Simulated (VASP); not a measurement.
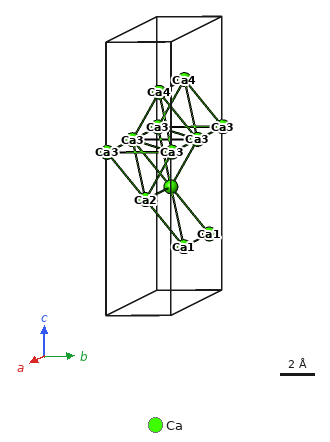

*The structure (ball-and-stick view of the 2 × 1 repeat of the cell, with the vacuum cut short, seen slightly off an axis; atoms are numbered from 1 in the order of the input).*

Near neighbours in the crystal (not all of them lie inside the picture): Ca has 9 Ca at 3.85 to 4.20 Å; Ca has 12 Ca at 3.85 to 4.20 Å.

Workfunction calculation, with input and output: Ca (part 1 of 2)

System: Ca (slab, 4 atoms in the cell).
Method: Kohn-Sham DFT of a periodic cell, PBE, VASP PAW PBE potentials, recommended, no spin polarisation (VASP 6.6.1).

The structure derives from a Materials Project entry. It belongs to a series of runs on one base structure; here: field_v_per_ang = 0.3; the (0 1 1) slab of Ca, cut from the database cell, not relaxed.

OSZICAR
```
N       E                     dE             d eps       ncg     rms          rms(c)
DAV:   1     0.326083399852E+03    0.32608E+03   -0.19762E+04  1296   0.135E+03
DAV:   2     0.131090303344E+02   -0.31297E+03   -0.31174E+03  1120   0.397E+02
DAV:   3    -0.707331800749E+01   -0.20182E+02   -0.20034E+02  1672   0.670E+01
DAV:   4    -0.981479489610E+01   -0.27415E+01   -0.27305E+01  1768   0.240E+01
DAV:   5    -0.100883519287E+02   -0.27356E+00   -0.27328E+00  1688   0.569E+00    0.651E+00
DAV:   6    -0.537215134622E+02   -0.43633E+02   -0.76604E+02  1344   0.356E+01    0.103E+01
DAV:   7    -0.128195480156E+02    0.40902E+02   -0.91986E+01  1280   0.241E+01    0.736E+00
DAV:   8    -0.765647783015E+01    0.51631E+01   -0.18806E+01  1344   0.709E+00    0.485E+00
DAV:   9    -0.681684034373E+01    0.83964E+00   -0.20102E+01  1344   0.521E+00    0.202E+00
DAV:  10    -0.733707379293E+01   -0.52023E+00   -0.72138E+00  1336   0.565E+00    0.189E+00
DAV:  11    -0.750669143912E+01   -0.16962E+00   -0.22231E+00  1360   0.303E+00    0.246E+00
DAV:  12    -0.702484348454E+01    0.48185E+00   -0.81042E+00  1328   0.333E+00    0.106E+00
DAV:  13    -0.704163351048E+01   -0.16790E-01   -0.15994E+00  1304   0.210E+00    0.112E+00
DAV:  14    -0.703421769123E+01    0.74158E-02   -0.29499E+00  1328   0.192E+00    0.730E-01
DAV:  15    -0.698319008507E+01    0.51028E-01   -0.24046E-01  1256   0.951E-01    0.461E-01
DAV:  16    -0.697480599882E+01    0.83841E-02   -0.38155E-02  1504   0.394E-01    0.382E-01
DAV:  17    -0.696125845653E+01    0.13548E-01   -0.86505E-02  1312   0.582E-01    0.940E-02
DAV:  18    -0.696484165697E+01   -0.35832E-02   -0.31779E-02  1504   0.277E-01    0.165E-01
DAV:  19    -0.696311253312E+01    0.17291E-02   -0.36802E-03  1320   0.136E-01    0.120E-01
DAV:  20    -0.696141972873E+01    0.16928E-02   -0.16880E-02  1464   0.237E-01    0.243E-02
DAV:  21    -0.696132975414E+01    0.89975E-04   -0.58375E-04  1320   0.879E-02    0.136E-02
DAV:  22    -0.696136612605E+01   -0.36372E-04   -0.21887E-04  1512   0.297E-02    0.146E-02
DAV:  23    -0.696141136226E+01   -0.45236E-04   -0.12663E-04  1296   0.612E-02    0.956E-03
DAV:  24    -0.696142326440E+01   -0.11902E-04   -0.40880E-05  1344   0.286E-02    0.603E-03
DAV:  25    -0.696144728833E+01   -0.24024E-04   -0.32751E-05  1304   0.172E-02    0.306E-03
DAV:  26    -0.696146228444E+01   -0.14996E-04   -0.18328E-05  1328   0.923E-03    0.332E-03
DAV:  27    -0.696147141984E+01   -0.91354E-05   -0.35772E-06   992   0.589E-03    0.229E-03
DAV:  28    -0.696147374767E+01   -0.23278E-05   -0.21604E-06  1008   0.510E-03    0.144E-03
DAV:  29    -0.696147618030E+01   -0.24326E-05   -0.49105E-06   992   0.422E-03    0.981E-04
DAV:  30    -0.696147719264E+01   -0.10123E-05   -0.52730E-07  1000   0.253E-03    0.787E-04
DAV:  31    -0.696147726407E+01   -0.71435E-07   -0.34562E-07  1008   0.170E-03
   1 F= -.69614773E+01 E0= -.69376489E+01  d E =-.476566E-01
```

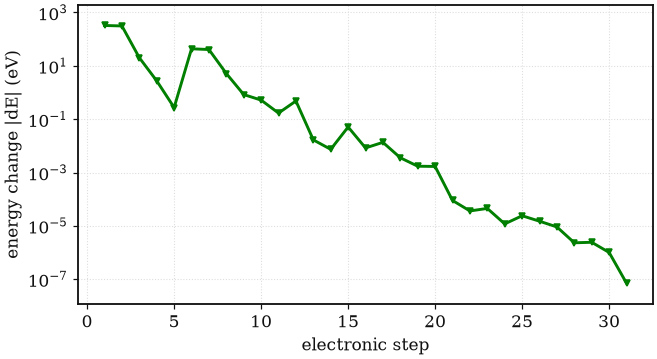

*Convergence of the self-consistent field: energy change |dE| against the electronic step.*

It takes 31 electronic steps. The density is held fixed in the first few steps, and dE rises again when its update begins.

Parts of OUTCAR
```
PREC = Accurate
   ENCUT = 520
   EDIFF = 1E-7
   ISMEAR = -1
   LREAL = F
   LASPH = T
   NELM = 100
   ISIF = 2
   GGA = PE

 ion  position               nearest neighbor table
   1  0.137  0.863  0.305-
   2  0.562  0.438  0.435-
   3  0.987  0.013  0.565-
   4  0.412  0.588  0.695-

  LATTYP: Found a base centered orthorhombic cell.
 ALAT       =     4.1929749200
 B/A-ratio  =     1.5380210534
 C/A-ratio  =     5.8582437675

  Lattice vectors:

 A1 = (   3.8460739625,   0.0000000000,   0.0000000000)
 A2 = (  -1.5604914631,   3.5152740033,   0.0000000000)
 A3 = (   0.0000000000,   0.0000000000,  24.5634691924)

Analysis of symmetry for initial positions (statically):
=====================================================================
 Subroutine PRICEL returns:
 Original cell was already a primitive cell.

 Routine SETGRP: Setting up the symmetry group for a
 base centered orthorhombic supercell.

 Subroutine GETGRP returns: Found  4 space group operations
 (whereof  2 operations were pure point group operations)
 out of a pool of  8 trial point group operations.

The static configuration has the point symmetry C_1h.
 The point group associated with its full space group is C_2h.

Analysis of symmetry for dynamics (positions and initial velocities):
=====================================================================
 An external electric field (EFIELD) may reduce the allowed symmetry operations
 Subroutine PRICEL returns:
 Original cell was already a primitive cell.

 Routine SETGRP: Setting up the symmetry group for a
 base centered orthorhombic supercell.

 Subroutine GETGRP returns: Found  2 space group operations
 (whereof  2 operations were pure point group operations)
 out of a pool of  8 trial point group operations.

The dynamic configuration has the point symmetry C_1h.

 Subroutine INISYM returns: Found  2 space group operations
 (whereof  2 operations are pure point group operations),
 and found     1 'primitive' translations

----------------------------------------------------------------------------------------

                                     Primitive cell

  volume of cell :     332.0982

  direct lattice vectors                    reciprocal lattice vectors
     3.846073963  0.000000000  0.000000000     0.260005400  0.115420934  0.000000000
    -1.560491463  3.515274003  0.000000000     0.000000000  0.284472846  0.000000000
     0.000000000  0.000000000 24.563469192     0.000000000  0.000000000  0.040710862

  length of vectors
     3.846073963  3.846073962 24.563469192     0.284472846  0.284472846  0.040710862

  position of ions in fractional coordinates (direct lattice)
     0.137289488  0.862710512  0.305331464
     0.562149147  0.437850853  0.435110488
     0.987008805  0.012991195  0.564889512
     0.411868464  0.588131536  0.694668536

  ion indices of the primitive-cell ions
   primitive index   ion index
                 1           1
                 2           2
                 3           3
                 4           4

----------------------------------------------------------------------------------------

 KPOINTS: regular mesh

Automatic generation of k-mesh.
 Grid dimensions read from file:
 generate k-points for:    8    8    1

 Generating k-lattice:

  Cartesian coordinates                     Fractional coordinates (reciprocal lattice)
     0.032500675  0.014427617  0.000000000     0.125000000  0.000000000  0.000000000
     0.000000000  0.035559106  0.000000000     0.000000000  0.125000000  0.000000000
     0.000000000  0.000000000  0.040710862     0.000000000  0.000000000  1.000000000

  Length of vectors
     0.035559106  0.035559106  0.040710862

  Shift w.r.t. Gamma in fractional coordinates (k-lattice)
     0.000000000  0.000000000  0.000000000

 Subroutine IBZKPT returns following result:
 ===========================================

 Found     21 irreducible k-points:

 Following reciprocal coordinates:
            Coordinates               Weight
  0.000000  0.000000  0.000000      1.000000
  0.125000  0.000000  0.000000      4.000000
  0.250000  0.000000  0.000000      4.000000
  0.375000  0.000000  0.000000      4.000000
  0.500000  0.000000  0.000000      2.000000
  0.125000  0.125000  0.000000      2.000000
  0.250000  0.125000  0.000000      4.000000
  0.375000  0.125000  0.000000      4.000000
  0.500000  0.125000  0.000000      4.000000
 -0.375000  0.125000  0.000000      4.000000
 -0.250000  0.125000  0.000000      4.000000
 -0.125000  0.125000  0.000000      2.000000
  0.250000  0.250000  0.000000      2.000000
  0.375000  0.250000  0.000000      4.000000
  0.500000  0.250000  0.000000      4.000000
 -0.375000  0.250000  0.000000      4.000000
 -0.250000  0.250000  0.000000      2.000000
  0.375000  0.375000  0.000000      2.000000
  0.500000  0.375000  0.000000      4.000000
 -0.375000  0.375000  0.000000      2.000000
  0.500000  0.500000  0.000000      1.000000
   k-points           NKPTS =     21   k-points in BZ     NKDIM =     21   number of bands    NBANDS=     24
   number of dos      NEDOS =    301   number of ions     NIONS =      4
   total plane-waves  NPLWV = 172800
   dimension x,y,z NGX =    30 NGY =   30 NGZ =  192
   dimension x,y,z NGXF=    60 NGYF=   60 NGZF=  384
   ions per type =               4
   NGX,Y,Z   is equivalent  to a cutoff of  12.97, 12.97, 12.99 a.u.
   NGXF,Y,Z  is equivalent  to a cutoff of  25.93, 25.93, 25.99 a.u.
 SYSTEM =  unknown system
   PREC   = accura    normal or accurate (medium, high low for compatibility)
   ISTART =      0    job   : 0-new  1-cont  2-samecut
   ICHARG =      2    charge: 1-file 2-atom 10-const
   ISPIN  =      1    spin polarized calculation?
   LNONCOLLINEAR =      F non collinear calculations
   LSORBIT =      F    spin-orbit coupling
   LASPH  =      T    aspherical Exc in radial PAW
   ENCUT  =  520.0 eV  38.22 Ry    6.18 a.u.   7.15  7.15 45.67*2*pi/ulx,y,z
   NELM   =    100;   NELMIN=  2; NELMDL= -5     # of ELM steps
   EDIFF  = 0.1E-06   stopping-criterion for ELM
   LREAL  =      F    real-space projection
   EDIFFG = 0.1E-05   stopping-criterion for IOM
   NSW    =      0    number of steps for IOM
   IBRION =     -1    ionic relax: 0-MD 1-quasi-New 2-CG
   NFREE  =      0    steps in history (QN), initial steepest desc. (CG)
   ISIF   =      2    stress and relaxation
   ISYM   =      2    0-nonsym 1-usesym 2-fastsym
   POTIM  = 0.5000    time-step for ionic-motion
   TEBEG  =    0.0;   TEEND  =   0.0 temperature during run
   PSTRESS=    0.0 pullay stress
   NELECT =      40.0000    total number of electrons
   NUPDOWN=      -1.0000    fix difference up-down
   EMIN   =  10.00;   EMAX   =-10.00  energy-range for DOS
   EFERMI =   0.00;   METHOD = LEGACY
   ISMEAR =    -1;   SIGMA  =   0.05  broadening in eV -4-tet -1-fermi 0-gaus
   EFERMI_NEDOS =   21; number of points for ismear=-14 and -15
   IALGO  =     38    algorithm
   IMIX   =      4    mixing-type and parameters
     AMIX     =   0.40;   BMIX     =  1.00
     AMIX_MAG =   1.60;   BMIX_MAG =  1.00
  volume/ion in A,a.u.               =      83.02       560.28
  Fermi-wavevector in a.u.,A,eV,Ry     =   0.808486  1.527818  8.893449  0.653650
  Thomas-Fermi vector in A             =   1.917301
   LORBIT       =      0    0 simple, 1 ext, 2 COOP (PROOUT), +10 PAW based schemes
   GGA     = PE    functional components
   LHFCALC =     F    Hartree Fock is set to
   AEXX    =    0.0000 exact exchange contribution
   IVDW    =     0    specifies the selected vdW correction
   LEPSILON=     F    determine dielectric tensor
   LRPA    =     F    only Hartree local field effects (RPA)
 non-spin polarized calculation
  energy-cutoff  :      520.00
  volume of cell :      332.10
 maximum number of plane-waves:      8980
 NGX is ok and might be reduce to    30
   NGX = 15   NGY = 15   NGZ = 91

 dipolmoment           0.000000      0.000000     -0.000000 electrons x Angstroem

 number of electron      40.0000003 magnetization

 dipolmoment           0.000000      0.000000      0.334135 electrons x Angstroem
```

Cost: the VASP run behind this took 4.5 min of wall time on one MPI rank of Intel Xeon Platinum 8488C (Sapphire Rapids). Launch command: `mpirun -np 1 vasp_std > vasp.out`. The host was shared, so the time is rough.
